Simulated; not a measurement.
# Preparing SiC (P6_3mc) as a host crystal, part 3 of 3

Aim: the runs on the perfect crystal SiC (P6_3mc) that a defect calculation needs first.

Plane-wave PAW DFT, r2SCAN; single point of the host's primitive cell on a dense mesh; PAW set soft_1 (the session's first sound run).

So far: Starting point; Primitive cell on a dense mesh; Self-consistent run; Defect free supercell relaxed from its symmetric sites.

### 5. Defect free supercell relaxed from displaced atoms

This step: plane-wave PAW DFT, r2SCAN; relaxation of the defect-free supercell from random displacements, a test of the host's stability; PAW set soft_1.

File pristine.rattled/input.yaml:

```yaml
crystal:
  lattice:
    - [8.9589150803, 0.0, 0.0]
    - [-4.4794575402, 7.7586480499, 0.0]
    - [0.0, 0.0, 14.6546284706]
  atoms:
    - { symbol: Si, position: [0.1111111111, 0.2222222222, 0.8329853991] }
    - { symbol: Si, position: [0.2222222222, 0.1111111111, 0.3329853991] }
    - { symbol: Si, position: [0.2222222222, 0.1111111111, 0.666501017] }
    - { symbol: Si, position: [0.1111111111, 0.2222222222, 0.166501017] }
    - { symbol: Si, position: [0.0, 0.0, 0.4997224787] }
    - { symbol: Si, position: [0.0, 0.0, 0.9997224787] }
    - { symbol: C, position: [0.0, 0.0, 0.8743669375] }
    - { symbol: C, position: [0.0, 0.0, 0.3743669375] }
    - { symbol: C, position: [0.1111111111, 0.2222222222, 0.7079966829] }
    - { symbol: C, position: [0.2222222222, 0.1111111111, 0.2079966829] }
    - { symbol: C, position: [0.2222222222, 0.1111111111, 0.5415284848] }
    - { symbol: C, position: [0.1111111111, 0.2222222222, 0.0415284848] }
    - { symbol: Si, position: [0.1111111111, 0.5555555556, 0.8329853991] }
    - { symbol: Si, position: [0.2222222222, 0.4444444444, 0.3329853991] }
    - { symbol: Si, position: [0.2222222222, 0.4444444444, 0.666501017] }
    - { symbol: Si, position: [0.1111111111, 0.5555555556, 0.166501017] }
    - { symbol: Si, position: [0.0, 0.3333333333, 0.4997224787] }
    - { symbol: Si, position: [0.0, 0.3333333333, 0.9997224787] }
    - { symbol: C, position: [0.0, 0.3333333333, 0.8743669375] }
    - { symbol: C, position: [0.0, 0.3333333333, 0.3743669375] }
    - { symbol: C, position: [0.1111111111, 0.5555555556, 0.7079966829] }
    - { symbol: C, position: [0.2222222222, 0.4444444444, 0.2079966829] }
    - { symbol: C, position: [0.2222222222, 0.4444444444, 0.5415284848] }
    - { symbol: C, position: [0.1111111111, 0.5555555556, 0.0415284848] }
    - { symbol: Si, position: [0.1111111111, 0.8888888889, 0.8329853991] }
    - { symbol: Si, position: [0.2222222222, 0.7777777778, 0.3329853991] }
    - { symbol: Si, position: [0.2222222222, 0.7777777778, 0.666501017] }
    - { symbol: Si, position: [0.1111111111, 0.8888888889, 0.166501017] }
    - { symbol: Si, position: [0.0, 0.6666666667, 0.4997224787] }
    - { symbol: Si, position: [0.0, 0.6666666667, 0.9997224787] }
[... 72 atom lines left out ...]
    - { symbol: C, position: [0.6666666667, 0.6666666667, 0.8743669375] }
    - { symbol: C, position: [0.6666666667, 0.6666666667, 0.3743669375] }
    - { symbol: C, position: [0.7777777778, 0.8888888889, 0.7079966829] }
    - { symbol: C, position: [0.8888888889, 0.7777777778, 0.2079966829] }
    - { symbol: C, position: [0.8888888889, 0.7777777778, 0.5415284848] }
    - { symbol: C, position: [0.7777777778, 0.8888888889, 0.0415284848] }
basis:
  ecutwfc: 500
  xc_grid: 2
hamiltonian:
  xc: r2scan
  pseudopotentials: { kind: paw, paw: { folder: soft_1 } }
kpoints:
  mp_grid: { grid: [1, 1, 1], shift: [0.25, 0.25, 0.25] }
scf:
  occupations: { method: fermi_dirac, width: 0.01 }
  max_iter: 80
output:
  forces: true
relax:
  f_tol: 0.01
  max_steps: 120
  random_displacement: { amplitude: 0.08, seed: 5936 }
checkpoint:
  write: "../pristine.rattled.run"
  compress: false
  write_wavefunctions: false
  write_every: 100000
```

Launch:

```console
$ dft run input.yaml --threads 8 --pin off --max-ram 15073MiB --backend cpu --events-out ev --progress --plain --runs-dir out
```

Numbers of over 12 decimals in the logs are rounded to 6 here.

Output:

```text
[...]
Crystal: 108 atoms, lattice volume = 1018.630 Å³
Basis set: ecut = 500 eV, 25889 PW (Γ), exchange–correlation on 144×144×216 points (8 copies of the dense FFT grid, shifted against one another)
Bands: 324, of which v1, the nominal top of the filled ones, is band 216 counted from 1 (215 counted from 0)
Symmetry: 1 space group operations
k-points: 1
[...]
SCF iter   1: F=—  HF=-48188.904732 eV  |F-HF|=—  |Δ(HF+E_count)|=         —  Δρ=1.52e-1  dr2=2.77e2  dr2_τ=3.43e1  ethr=3.10e-3  ⟨swp⟩=6.0  Hψ=1495  notcnv=0  defer=80
[...]
SCF iter   8: F=-48118.869270 eV  HF=-48118.869271 eV  |F-HF|=2.12e-7  |Δ(HF+E_count)|=   2.26e-6  Δρ=5.47e-6  dr2=4.41e-7  dr2_τ=4.26e-8  ethr=5.79e-10  ⟨swp⟩=5.0  Hψ=965  notcnv=0
SCF 1 converged in 8 iterations: F = -48118.869270 eV  dr2 = 4.41e-7
[...]
relax step   1: F+E_penalty+E_count = -48118.86927030 eV  Δ(F+E_penalty+E_count) = +0.000e0 eV  max|allowed force component| = 5.054e0 eV/Å  Δτ_max = 0.0000 Å  (8 SCF iters, dr2 threshold 2.50e-6 eV, accepted)
[...]
relax step   2: F+E_penalty+E_count = -48126.79541959 eV  Δ(F+E_penalty+E_count) = -7.926e0 eV  max|allowed force component| = 2.602e0 eV/Å  Δτ_max = 0.0791 Å  (6 SCF iters, dr2 threshold 1.00e-4 eV, accepted)
relax step   3: F+E_penalty+E_count = -48129.42810301 eV  Δ(F+E_penalty+E_count) = -2.633e0 eV  max|allowed force component| = 8.647e-2 eV/Å  Δτ_max = 0.0600 Å  (6 SCF iters, dr2 threshold 1.00e-4 eV, accepted)
relax step   4: F+E_penalty+E_count = -48129.37951848 eV  Δ(F+E_penalty+E_count) = +4.858e-2 eV  max|allowed force component| = 3.072e-1 eV/Å  Δτ_max = 0.0366 Å  (6 SCF iters, dr2 threshold 4.67e-7 eV, rejected (line search))
relax step   5: F+E_penalty+E_count = -48129.43014261 eV  Δ(F+E_penalty+E_count) = -2.040e-3 eV  max|allowed force component| = 1.167e-2 eV/Å  Δτ_max = 0.0037 Å  (6 SCF iters, accepted)
SCF iter   1: F=—  HF=-48129.430029 eV  |F-HF|=—  |Δ(HF+E_count)|=         —  Δρ=8.86e-5  dr2=8.08e-5  dr2_τ=7.12e-5  ethr=1.90e-7  ⟨swp⟩=2.0  Hψ=517  notcnv=0  defer=29
[...]
SCF iter   4: F=-48129.430223 eV  HF=-48129.430223 eV  |F-HF|=1.34e-8  |Δ(HF+E_count)|=   9.05e-8  Δρ=2.86e-6  dr2=7.87e-8  dr2_τ=4.66e-9  ethr=2.31e-11  ⟨swp⟩=5.0  Hψ=1030  notcnv=0
SCF 6 converged in 4 iterations: F = -48129.430223 eV  dr2 = 7.87e-8
relax step   6: F+E_penalty+E_count = -48129.43022255 eV  Δ(F+E_penalty+E_count) = -7.994e-5 eV  max|allowed force component| = 3.534e-3 eV/Å  Δτ_max = 0.0007 Å  (4 SCF iters, accepted)
[...]
SCF iter   2: F=-48129.430223 eV  HF=-48129.430223 eV  |F-HF|=3.46e-9  |Δ(HF+E_count)|=  1.46e-10  Δρ=1.57e-6  dr2=2.00e-8  dr2_τ=4.67e-10  ethr=1.82e-11  ⟨swp⟩=3.0  Hψ=760  notcnv=0
SCF 7 converged in 2 iterations: F = -48129.430223 eV  dr2 = 2.00e-8
SCF converged after 2 iterations
Free energy (F): -48129.430223 eV
[...]
Internal energy: -48129.430223 eV  (E = F + TS)
E sigma→0 (E₀):  -48129.430223 eV
Fermi energy:    11.878258 eV
[...]
--- Forces (eV/Å), atoms counted from 1 ---
  atom   1  Si     0.00084755    -0.00089342    -0.00072324
  atom   2  Si    -0.00110539     0.00046078     0.00103760
  atom   3  Si     0.00062088     0.00003115     0.00016679
  atom   4  Si    -0.00111057     0.00002116    -0.00056771
  atom   5  Si    -0.00003683    -0.00042704     0.00185431
  atom   6  Si     0.00071667     0.00102496    -0.00164070
  atom   7  C     -0.00021618     0.00017263    -0.00114153
  atom   8  C      0.00128531    -0.00040155     0.00006285
  atom   9  C     -0.00112573     0.00004032    -0.00038331
  atom  10  C      0.00113724    -0.00039512    -0.00005272
  atom  11  C      0.00012657     0.00031254     0.00032465
  atom  12  C      0.00149246     0.00042102    -0.00121104
  atom  13  Si     0.00088931     0.00043559    -0.00049880
  atom  14  Si    -0.00146381     0.00139267     0.00025261
  atom  15  Si    -0.00025073    -0.00050694    -0.00006111
  atom  16  Si    -0.00022630     0.00073010     0.00010862
  atom  17  Si     0.00087170    -0.00075341     0.00056873
  atom  18  Si    -0.00146392     0.00106765    -0.00063968
  atom  19  C     -0.00238858     0.00028452    -0.00113994
  atom  20  C      0.00149092    -0.00023608     0.00071664
  atom  21  C     -0.00074473     0.00069686    -0.00076373
  atom  22  C      0.00085943     0.00070930     0.00001819
  atom  23  C      0.00122278    -0.00039375     0.00120310
  atom  24  C      0.00061807    -0.00122841    -0.00069224
  atom  25  Si     0.00056282    -0.00115842    -0.00105044
  atom  26  Si     0.00039327     0.00121679     0.00019687
  atom  27  Si    -0.00100846    -0.00049706     0.00103215
  atom  28  Si     0.00122618    -0.00120865    -0.00012545
  atom  29  Si    -0.00040648    -0.00030111     0.00150397
  atom  30  Si    -0.00052313    -0.00007022    -0.00201989
  atom  31  C     -0.00034991     0.00077357    -0.00088001
  atom  32  C     -0.00004718    -0.00086728     0.00068184
  atom  33  C     -0.00026006     0.00061393    -0.00042019
  atom  34  C     -0.00050863     0.00076150    -0.00076619
  atom  35  C     -0.00040816     0.00070306     0.00055504
  atom  36  C     -0.00036454     0.00041347    -0.00053992
  atom  37  Si     0.00121766     0.00004757    -0.00024110
  atom  38  Si     0.00021926     0.00000965     0.00029987
  atom  39  Si     0.00049226    -0.00008068    -0.00001758
  atom  40  Si     0.00120668    -0.00074156    -0.00060719
[...]
atom  97  Si     0.00146758    -0.00103958    -0.00155847
  atom  98  Si    -0.00143987     0.00056474     0.00073759
  atom  99  Si     0.00098785    -0.00059475     0.00074985
  atom 100  Si    -0.00083390    -0.00110910     0.00020727
  atom 101  Si    -0.00027190    -0.00015000     0.00177367
  atom 102  Si    -0.00114594     0.00056168    -0.00197386
  atom 103  C     -0.00101999     0.00044617     0.00024299
  atom 104  C      0.00170284    -0.00046704    -0.00081326
  atom 105  C      0.00018719     0.00065857     0.00043897
  atom 106  C     -0.00075875     0.00008742    -0.00031097
  atom 107  C     -0.00000327     0.00004392    -0.00004355
  atom 108  C      0.00011072    -0.00000030    -0.00017730
  max |Σ_I F_I| component: 1.59e-2 eV/Å
--- Relaxed structure (6 steps of the walk, 5 accepted, 0 SCFs on fresh bases) ---
  F+E_penalty+E_count = -48129.43022255 eV   max|allowed force component| = 3.534e-3 eV/Å
  atoms:
    - { symbol: Si, position: [0.111911, 0.222236, 0.832844] }
    - { symbol: Si, position: [0.222035, 0.112096, 0.332837] }
    - { symbol: Si, position: [0.222571, 0.111535, 0.666315] }
    - { symbol: Si, position: [0.111351, 0.222769, 0.166321] }
    - { symbol: Si, position: [-8.864359454893023e-5, 0.000974, 0.499483] }
    - { symbol: Si, position: [0.000766, 9.418534838309552e-5, 0.999502] }
    - { symbol: C, position: [0.001014, -0.000183, 0.874358] }
    - { symbol: C, position: [-0.000387, 0.001203, 0.374343] }
    - { symbol: C, position: [0.111669, 0.222445, 0.707975] }
    - { symbol: C, position: [0.222254, 0.111865, 0.207976] }
    - { symbol: C, position: [0.222321, 0.111919, 0.541433] }
    - { symbol: C, position: [0.111720, 0.222506, 0.041447] }
    - { symbol: Si, position: [0.111911, 0.555568, 0.832847] }
    - { symbol: Si, position: [0.222032, 0.445422, 0.332837] }
    - { symbol: Si, position: [0.222575, 0.444874, 0.666315] }
    - { symbol: Si, position: [0.111350, 0.556102, 0.166319] }
    - { symbol: Si, position: [-9.715164325291292e-5, 0.334305, 0.499486] }
    - { symbol: Si, position: [0.000779, 0.333430, 0.999500] }
    - { symbol: C, position: [0.001027, 0.333150, 0.874358] }
    - { symbol: C, position: [-0.000389, 0.334535, 0.374343] }
    - { symbol: C, position: [0.111664, 0.555776, 0.707978] }
    - { symbol: C, position: [0.222248, 0.445188, 0.207975] }
    - { symbol: C, position: [0.222313, 0.445255, 0.541431] }
    - { symbol: C, position: [0.111728, 0.555850, 0.041444] }
    - { symbol: Si, position: [0.111907, 0.888904, 0.832847] }
    - { symbol: Si, position: [0.222032, 0.778759, 0.332838] }
    - { symbol: Si, position: [0.222577, 0.778204, 0.666313] }
    - { symbol: Si, position: [0.111349, 0.889443, 0.166321] }
    - { symbol: Si, position: [-8.974240349113316e-5, 0.667638, 0.499484] }
    - { symbol: Si, position: [0.000778, 0.666770, 0.999503] }
    - { symbol: C, position: [0.001017, 0.666481, 0.874359] }
    - { symbol: C, position: [-0.000381, 0.667873, 0.374343] }
    - { symbol: C, position: [0.111663, 0.889107, 0.707977] }
    - { symbol: C, position: [0.222253, 0.778525, 0.207976] }
    - { symbol: C, position: [0.222320, 0.778582, 0.541431] }
    - { symbol: C, position: [0.111727, 0.889180, 0.041445] }
    - { symbol: Si, position: [0.445242, 0.222233, 0.832843] }
    - { symbol: Si, position: [0.555364, 0.112099, 0.332837] }
    - { symbol: Si, position: [0.555907, 0.111536, 0.666314] }
    - { symbol: Si, position: [0.444682, 0.222778, 0.166323] }
    - { symbol: Si, position: [0.333242, 0.000964, 0.499486] }
    - { symbol: Si, position: [0.334105, 0.000104, 0.999500] }
    - { symbol: C, position: [0.334351, -0.000183, 0.874356] }
    - { symbol: C, position: [0.332945, 0.001207, 0.374345] }
    - { symbol: C, position: [0.445002, 0.222443, 0.707973] }
    - { symbol: C, position: [0.555590, 0.111866, 0.207975] }
    - { symbol: C, position: [0.555651, 0.111916, 0.541431] }
    - { symbol: C, position: [0.445059, 0.222510, 0.041448] }
    - { symbol: Si, position: [0.445239, 0.555566, 0.832847] }
    - { symbol: Si, position: [0.555369, 0.445429, 0.332838] }
    - { symbol: Si, position: [0.555905, 0.444872, 0.666316] }
    - { symbol: Si, position: [0.444678, 0.556101, 0.166321] }
    - { symbol: Si, position: [0.333242, 0.334304, 0.499487] }
    - { symbol: Si, position: [0.334105, 0.333431, 0.999501] }
    - { symbol: C, position: [0.334354, 0.333147, 0.874357] }
    - { symbol: C, position: [0.332943, 0.334538, 0.374345] }
    - { symbol: C, position: [0.444999, 0.555781, 0.707976] }
    - { symbol: C, position: [0.555591, 0.445202, 0.207978] }
    - { symbol: C, position: [0.555654, 0.445256, 0.541434] }
    - { symbol: C, position: [0.445059, 0.555846, 0.041447] }
    - { symbol: Si, position: [0.445244, 0.888902, 0.832845] }
    - { symbol: Si, position: [0.555364, 0.778759, 0.332837] }
    - { symbol: Si, position: [0.555905, 0.778204, 0.666313] }
    - { symbol: Si, position: [0.444679, 0.889443, 0.166322] }
    - { symbol: Si, position: [0.333242, 0.667633, 0.499484] }
    - { symbol: Si, position: [0.334108, 0.666771, 0.999503] }
    - { symbol: C, position: [0.334364, 0.666484, 0.874359] }
    - { symbol: C, position: [0.332944, 0.667865, 0.374343] }
    - { symbol: C, position: [0.444998, 0.889107, 0.707973] }
    - { symbol: C, position: [0.555584, 0.778525, 0.207976] }
    - { symbol: C, position: [0.555649, 0.778588, 0.541431] }
    - { symbol: C, position: [0.445058, 0.889182, 0.041446] }
    - { symbol: Si, position: [0.778578, 0.222242, 0.832843] }
    - { symbol: Si, position: [0.888704, 0.112094, 0.332838] }
    - { symbol: Si, position: [0.889236, 0.111541, 0.666313] }
    - { symbol: Si, position: [0.778027, 0.222778, 0.166322] }
    - { symbol: Si, position: [0.666576, 0.000967, 0.499484] }
    - { symbol: Si, position: [0.667443, 9.889966602432308e-5, 0.999499] }
    - { symbol: C, position: [0.667688, -0.000178, 0.874355] }
    - { symbol: C, position: [0.666276, 0.001205, 0.374343] }
    - { symbol: C, position: [0.778334, 0.222443, 0.707976] }
    - { symbol: C, position: [0.888927, 0.111860, 0.207976] }
    - { symbol: C, position: [0.888985, 0.111923, 0.541432] }
    - { symbol: C, position: [0.778394, 0.222508, 0.041447] }
    - { symbol: Si, position: [0.778573, 0.555571, 0.832847] }
    - { symbol: Si, position: [0.888707, 0.445429, 0.332838] }
    - { symbol: Si, position: [0.889236, 0.444875, 0.666313] }
    - { symbol: Si, position: [0.778017, 0.556105, 0.166318] }
    - { symbol: Si, position: [0.666573, 0.334302, 0.499486] }
    - { symbol: Si, position: [0.667444, 0.333434, 0.999500] }
    - { symbol: C, position: [0.667689, 0.333151, 0.874358] }
    - { symbol: C, position: [0.666283, 0.334541, 0.374345] }
    - { symbol: C, position: [0.778327, 0.555776, 0.707976] }
    - { symbol: C, position: [0.888927, 0.445204, 0.207975] }
    - { symbol: C, position: [0.888981, 0.445253, 0.541431] }
    - { symbol: C, position: [0.778395, 0.555845, 0.041445] }
    - { symbol: Si, position: [0.778571, 0.888906, 0.832846] }
    - { symbol: Si, position: [0.888702, 0.778759, 0.332836] }
    - { symbol: Si, position: [0.889236, 0.778208, 0.666314] }
    - { symbol: Si, position: [0.778017, 0.889440, 0.166320] }
    - { symbol: Si, position: [0.666578, 0.667638, 0.499484] }
    - { symbol: Si, position: [0.667442, 0.666762, 0.999502] }
    - { symbol: C, position: [0.667685, 0.666484, 0.874356] }
    - { symbol: C, position: [0.666280, 0.667873, 0.374346] }
    - { symbol: C, position: [0.778327, 0.889112, 0.707974] }
    - { symbol: C, position: [0.888924, 0.778529, 0.207974] }
    - { symbol: C, position: [0.888989, 0.778592, 0.541433] }
    - { symbol: C, position: [0.778390, 0.889174, 0.041444] }
```

Run time: 60 s. Hardware: 8 threads of Arm Neoverse V2, shared host; peak memory 2.6 GiB.

Relaxation path:

| step | energy less that of the first step (eV) | largest force component (eV/Å) |
| --- | --- | --- |
| 1 | 0.0000 | 5.0537 |
| 2 | -7.9261 | 2.6025 |
| 3 | -10.5588 | 0.0865 |
| 4 | -10.5102 | 0.3072 |
| 5 | -10.5609 | 0.0117 |
| 6 | -10.5610 | 0.0035 |

Relaxation step 4 was tried and not accepted.

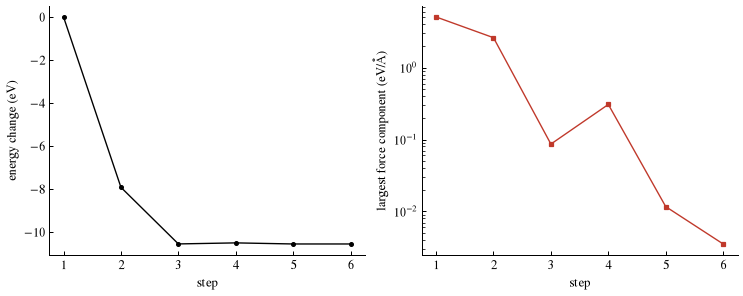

Energy and largest force along the relaxation.

The atoms that moved most (Å, from the sites as typed, ahead of the random displacement, the mean shift of all atoms taken out):

| atom | dx | dy | dz | length |
| --- | --- | --- | --- | --- |
| C67 | 0.009 | -0.005 | 0.002 | 0.011 |
| C19 | 0.009 | -0.005 | 0.002 | 0.011 |
| C55 | 0.009 | -0.005 | 0.002 | 0.011 |
| C91 | 0.009 | -0.005 | 0.002 | 0.011 |
| C80 | -0.009 | 0.005 | 0.001 | 0.011 |
| C44 | -0.009 | 0.005 | 0.001 | 0.011 |
| C56 | -0.009 | 0.005 | 0.001 | 0.011 |
| C31 | 0.009 | -0.005 | 0.002 | 0.011 |

The relaxation ends 98 meV an atom lower than the displaced start, with a largest force component of 0.0035 eV/Å.

### 6. Outcome

```
supercell relaxed in its symmetry less the displaced and relaxed one : 0.000 eV
energy an atom at one point at (¼, ¼, ¼) less that on the dense mesh : -0.042 eV
```

Step 5: The energy fell by 10.561 eV from the randomly displaced start; against the sites as typed, C67 ends farthest off, by 0.01 Å, once the mean shift is taken out. The displaced cell ends within 0.01 eV of the symmetric one relaxed in its symmetry, so no lower structure shows in this supercell. All at zero temperature.

[Logs are printed without paths, hosts, clocks, repeated set-up lines and the standing remarks that a program may print on its own settings, such as how far it seeks lower states.]

[Hosts, paths, dates, database ids (printed as entryN), source tags and the programs' standing remarks are cut or masked in the printed files.]

[Runs of the host that timed out are not shown.]

[For some hosts the program warned that the k-mesh of the response run may be too coarse for force constants and the static dielectric constant; such warnings are not always shown.]
